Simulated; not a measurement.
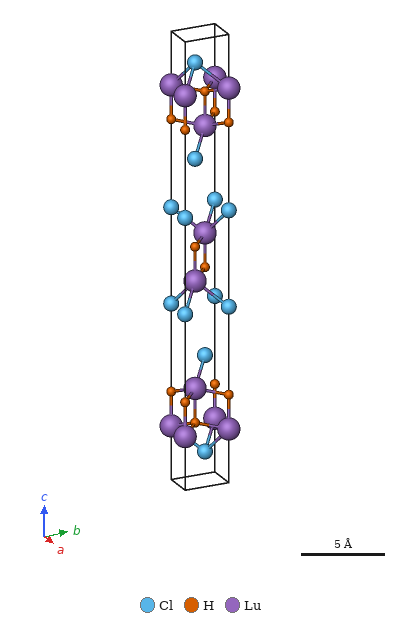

*The input geometry (ball-and-stick view of the cell 3 times as large as that of the calculation, set on its symmetry axes, seen slightly off an axis). An atom can appear more than once, as a periodic image.*

Near neighbours in the periodic cell (some may lie outside the picture): Cl has 3 Lu at 2.69 Å; H has 4 Lu at 2.11 to 2.15 Å; Lu has 3 Cl at 2.69 Å and 4 H at 2.11 to 2.15 Å.

**Single-point calculation, with input and output: LuHCl**

The run: single-point calculation of LuHCl (R-3m, 6 atoms in the cell). Method and program: DFT PBEsol, scalar-relativistic, plane waves, PAW, no spin polarisation.

The structure derives from a Materials Project entry.

## The program's output
```
basis.fft_grid_basis auto: the FFT boxes are laid along the combinations [[1, 0, -1], [0, 1, -1], [0, 0, 1]] of the cell's own vectors, 3.637, 3.637 and 9.441 Å long. The dense box has 25×25×64 points. Along the cell's own vectors, as sized, it would have 64×64×64, 6.55 times as many. Of the 12 symmetry operations that the crystal satisfies within crystal.symmetry.tolerance (time reversal apart; of a slab, those that keep its plane) the dense box along the cell's own vectors carries 12, and the one as laid loses 8 of those. basis.fft_grid_basis: typed keeps the cell's own vectors: state it where this run's energies or levels are differenced outside the engine with another run's, or held beside a run that keeps those vectors.
Engine: dft, aarch64-unknown-linux-gnu
Pseudopotentials: kind: paw
Pseudopotential: Cl, paw, valence charge 7, recommended cutoff 420 eV (normal), Cl.paw
Pseudopotential: H, paw, valence charge 1, recommended cutoff 420 eV (normal), H.paw
Pseudopotential: Lu, paw, valence charge 25, recommended cutoff 420 eV (normal), Lu.paw
Functional definition: PBEsol
  exchange = pbesol_x
  correlation = pbesol_c
Crystal: 6 atoms, lattice volume = 105.441 Å³
Basis set: ecut = 420 eV, 2011 PW (Γ), FFT grids on a1−a3, a2−a3, a3, exchange–correlation on 50×50×128 points (8 copies of the dense FFT grid, shifted against one another)
Bands: 40, of which v1, the nominal top of the filled ones, is band 33 counted from 1 (32 counted from 0)
Symmetry: 12 space group operations
Space group: R-3m (ITA 166), of the structure as read, at distance tolerance 4.7e-5 Å
k-points: 32 of 216
Non-local potential: Cl, projectors of the file, l = 0: 2, l = 1: 2, l = 2: 2
Non-local potential: H, projectors of the file, l = 0: 2, l = 1: 1
Non-local potential: Lu, projectors of the file, l = 0: 3, l = 1: 2, l = 2: 2, l = 3: 3
PAW form: soft (Blöchl's): semilocal exchange-correlation on the pseudo side does not see the compensation charge
PAW frozen core: Cl, regenerated for the run's functional, and the local potential with it (the file was generated under x = pbe(κ = 0.804, μ = 0.2195149727645171), c = pbe(β = 0.06672455060314922))
PAW frozen core: Lu, regenerated for the run's functional, and the local potential with it (the file was generated under x = pbe(κ = 0.804, μ = 0.2195149727645171), c = pbe(β = 0.06672455060314922))
PAW one-centre angular grid: Cl, 110 points (default); XC on 64 Gauss nodes
PAW one-centre angular grid: H, 110 points (default); XC on 64 Gauss nodes
PAW one-centre angular grid: Lu, 590 points (default); XC on 64 Gauss nodes
Initial density: superposition of atomic densities (neutral atoms: chi_scale 0, normalization atom), corrected by the library's trained network
Initial wavefunctions: pseudopotential atomic-orbital guess
Functional: x = pbesol(κ = 0.804, μ = 0.12345679012345678), c = pbesol(β = 0.046)
SCF iter   1: F=—  HF=-31384.316371 eV  |F-HF|=—  |Δ(HF+E_count)|=         —  Δρ=6.34e-3  dr2=5.33e-2  ethr=1.77e-3  ⟨swp⟩=7.3  Hψ=5988  notcnv=0
preconditioner: auto → LDOS  [metal: Δε(μ)=0.016 eV  Ē_g=13.280 eV  σ=0.100 eV  W_gap=0.09  n_scr=30 (ndim 8)  ℏωp=28.5 eV  f_vac=0.135  D(μ)=0.81/eV (n_scr^D=2)  β→1.0]
SCF iter   2: F=—  HF=-31384.314043 eV  |F-HF|=—  |Δ(HF+E_count)|=   2.33e-3  Δρ=5.75e-3  dr2=5.20e-2  ethr=8.07e-5  ⟨swp⟩=3.6  Hψ=3736  notcnv=0  defer=73
SCF iter   3: F=—  HF=-31384.298649 eV  |F-HF|=—  |Δ(HF+E_count)|=   1.54e-2  Δρ=1.26e-3  dr2=2.27e-3  ethr=7.87e-5  ⟨swp⟩=3.0  Hψ=2410  notcnv=0  defer=73
SCF iter   4: F=—  HF=-31384.297893 eV  |F-HF|=—  |Δ(HF+E_count)|=   7.55e-4  Δρ=4.06e-4  dr2=1.57e-4  ethr=3.44e-6  ⟨swp⟩=3.4  Hψ=3099  notcnv=0  defer=73
SCF iter   5: F=—  HF=-31384.297814 eV  |F-HF|=—  |Δ(HF+E_count)|=   7.93e-5  Δρ=1.10e-4  dr2=1.32e-5  ethr=2.39e-7  ⟨swp⟩=3.2  Hψ=2938  notcnv=0  defer=73
SCF iter   6: F=—  HF=-31384.297807 eV  |F-HF|=—  |Δ(HF+E_count)|=   6.82e-6  Δρ=4.16e-5  dr2=1.07e-6  ethr=2.00e-8  ⟨swp⟩=3.0  Hψ=3155  notcnv=0  defer=73
SCF iter   7: F=—  HF=-31384.297808 eV  |F-HF|=—  |Δ(HF+E_count)|=   7.44e-7  Δρ=1.45e-5  dr2=2.31e-7  ethr=1.63e-9  ⟨swp⟩=2.2  Hψ=2293  notcnv=0  defer=73
SCF iter   8: F=-31384.297808 eV  HF=-31384.297808 eV  |F-HF|=2.84e-9  |Δ(HF+E_count)|=   1.13e-7  Δρ=3.90e-6  dr2=1.52e-8  ethr=1.52e-10  ⟨swp⟩=14.8  Hψ=9388  notcnv=0
SCF 1 converged in 8 iterations: F = -31384.297808 eV  dr2 = 1.52e-8
  greatest PAW one-centre occupation: 0.998 electrons in one spin orbital (limit 2), on the Lu atom at site 5 (counted from 0), in its partial waves of l = 0
```

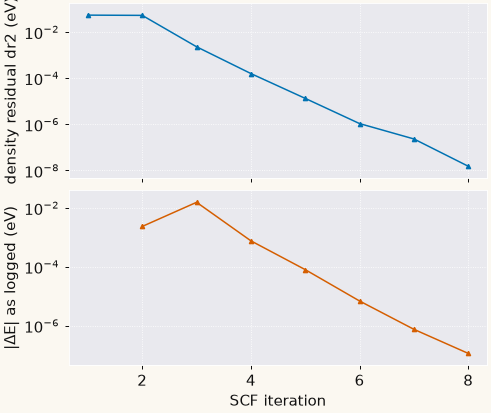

*Convergence of the self-consistent field: density residual dr2 and size of the energy change against the SCF iteration.*

The residual falls at every step.

```
SCF converged after 8 iterations
Free energy (F): -31384.297808 eV
Harris-Foulkes:  -31384.297808 eV  (|F-HF|=2.84e-9)
Internal energy: -31384.293774 eV  (E = F + TS)
E sigma→0 (E₀):  -31384.295791 eV
Entropy (-TS):   -0.004034 eV (-0.672 meV/atom)
Fermi energy:    11.049160 eV
--- Per-component energies (eV) ---
  E_band       = -179.102866
  E_kinetic    = 1192.407247
  E_local      = -19040.905896  (includes V_loc(G=0)·N_el)
  E_nonlocal   = 1222.641149
  E_hartree    = 8263.855851
  E_xc         = -665.787480
  E_vxc        = -785.084768  (∫ρ·V_xc dr)
  E_paw        = -15794.508902  (= ΣΔE_a)
  E_vpaw       = 704.125508  (= ΣTr[D̂ρ^β])
  E_aug_tail   = -0.002142  (compensation charges beyond the density's cutoff)
  E_ewald      = -6564.534800
  E_core_change = 2.541200  (= ΣΔE_core)
  E_smearing   = -0.004034  (= −TS)
  E_closure    = -0.000000  (closes the sum)
  Σ components = -31384.297808   (vs F -31384.297808, Δ=0.00e0)
--- Forces (eV/Å), atoms counted from 1 ---
  atom   1  Cl     0.00000000     0.00000000    -0.22293061
  atom   2  Cl     0.00000000    -0.00000000     0.22293061
  atom   3  H      0.00000000     0.00000000    -0.01429648
  atom   4  H      0.00000000    -0.00000000     0.01429648
  atom   5  Lu     0.00000000     0.00000000    -0.15656608
  atom   6  Lu     0.00000000    -0.00000000     0.15656608
  max |Σ_I F_I| component: 2.78e-17 eV/Å
--- Stress (GPa, compression-positive) ---
       -2.173341       0.000000       0.000000
        0.000000      -2.173341       0.000000
        0.000000       0.000000      -1.229819
  P = ⅓ Tr σ = -1.8588 GPa (-18.588 kbar)
--- Band table (eV; the first three rows and the last of 32) ---
  k-point 0: bands = ["-46.2205", "-46.1952", "-17.2099", "-16.8749", "-16.8424", "-16.8424", "-16.7754", "-16.7754", "-6.9669", "-6.8136", "1.9948", "3.4023", "4.6130", "4.6912", "4.8553", "4.8553", "4.8705", "4.8705", "5.0003", "5.0059", "5.0104", "5.0104", "5.0311", "5.0311", "5.0695", "5.0734", "5.6715", "5.8120", "5.8120", "5.9268", "5.9268", "6.8685", "11.6351", "11.6351", "11.9830", "12.1371", "12.1371", "13.0391", "13.3310", "13.3310"]
  k-point 1: bands = ["-46.2163", "-46.1940", "-17.1835", "-16.9692", "-16.8635", "-16.8514", "-16.8215", "-16.7860", "-6.8592", "-6.7347", "2.3628", "3.6930", "4.3944", "4.6800", "4.7785", "4.8536", "4.8673", "4.8710", "5.0058", "5.0066", "5.0100", "5.0122", "5.0277", "5.0416", "5.0557", "5.0577", "5.2615", "5.4049", "5.7366", "5.8418", "6.0449", "6.5625", "10.4855", "11.7529", "11.9768", "12.3812", "12.6484", "12.8016", "13.7291", "13.7913"]
  k-point 2: bands = ["-46.2070", "-46.1924", "-17.1578", "-17.1133", "-16.9478", "-16.9037", "-16.8436", "-16.8089", "-6.6486", "-6.5757", "2.9934", "3.8899", "4.2448", "4.6008", "4.7367", "4.8477", "4.8614", "4.8658", "5.0000", "5.0038", "5.0146", "5.0184", "5.0258", "5.0321", "5.0415", "5.0469", "5.0716", "5.1712", "5.5905", "5.6491", "5.7505", "5.8486", "9.3415", "11.4089", "12.1577", "13.0507", "13.5746", "13.9445", "14.4559", "14.6767"]
  k-point 31: bands = ["-46.2205", "-46.1952", "-17.2097", "-16.8751", "-16.8424", "-16.8424", "-16.7754", "-16.7754", "-6.9286", "-6.8537", "2.1261", "3.1248", "4.5611", "4.7894", "4.8603", "4.8603", "4.8647", "4.8647", "5.0004", "5.0055", "5.0104", "5.0104", "5.0312", "5.0312", "5.0695", "5.0734", "5.8505", "5.8505", "5.8869", "5.8869", "6.2073", "6.4065", "11.6396", "11.6396", "12.0358", "12.1729", "12.1729", "12.7741", "13.3222", "13.3222"]
```

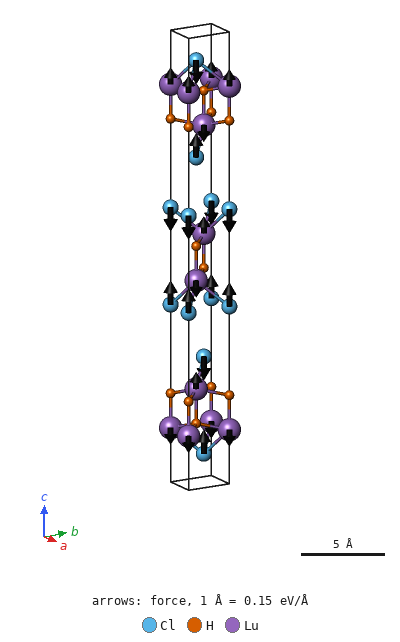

*Forces on the atoms as black arrows (ball-and-stick view of the cell 3 times as large as that of the calculation, set on its symmetry axes, seen slightly off an axis); the smallest are left out.*

The largest act on Cl1, Cl2 (0.22 eV/Å); Lu5, Lu6 (0.16 eV/Å). Atoms are counted from 1 in the order of the input and aren't labelled in the picture. The geometry is not a stationary point of this energy.

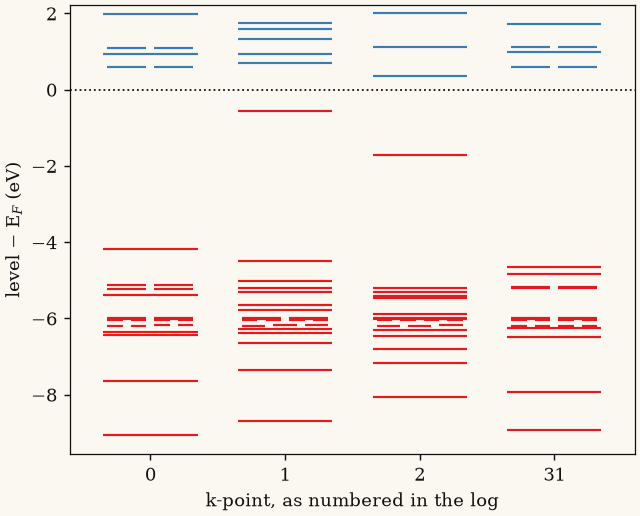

*Kohn–Sham levels near the Fermi level (dotted) at the few k-points that the log prints; levels within 0.02 eV of each other stand side by side.*

The system is metallic on the full mesh.

This output came from the following input.

## The input
```yaml
crystal:
  lattice:
    - [1.81842619, 1.04986885, 9.20505032]
    - [-1.81842619, 1.04986885, 9.20505032]
    - [0.0, -2.0997377, 9.20505032]
  atoms:
    - { symbol: Cl, position: [0.60750245, 0.60750245, 0.60750245] }
    - { symbol: Cl, position: [0.39249755, 0.39249755, 0.39249755] }
    - { symbol: H, position: [0.19618529, 0.19618529, 0.19618529] }
    - { symbol: H, position: [0.80381471, 0.80381471, 0.80381471] }
    - { symbol: Lu, position: [0.11977156, 0.11977156, 0.11977156] }
    - { symbol: Lu, position: [0.88022844, 0.88022844, 0.88022844] }
basis:
  ecutwfc: 420
kpoints:
  mp_grid: { grid: [6, 6, 6] }
hamiltonian:
  xc: pbesol
scf:
  occupations: { method: gaussian, width: 0.1 }
output:
  forces: true
  stress: true
  eigenvalues: true
```

Launched with:
```bash
dft run input.yaml --threads 8 --pin off --max-ram 14336MiB --backend cpu --events-out ev --progress --plain --runs-dir out
```

## Key numbers

| quantity | value |
| --- | --- |
| outcome | converged |
| space group (tolerance 0.01 Å) | R-3m (166) |
| electrons treated | 66 |
| free energy | −31384.2978 eV |
| Fermi energy | 11.049 eV |
| gap on the k-point mesh | none (metallic) |
| pressure | −1.86 GPa |
| largest force (length of the vector) | 0.223 eV/Å |
| hardware | 8 threads of Arm Neoverse V2, 24 GiB of memory available, shared host |
| wall time | 1.3 s (CPU time 7.9 s) |
| peak memory | 0.56 GiB |
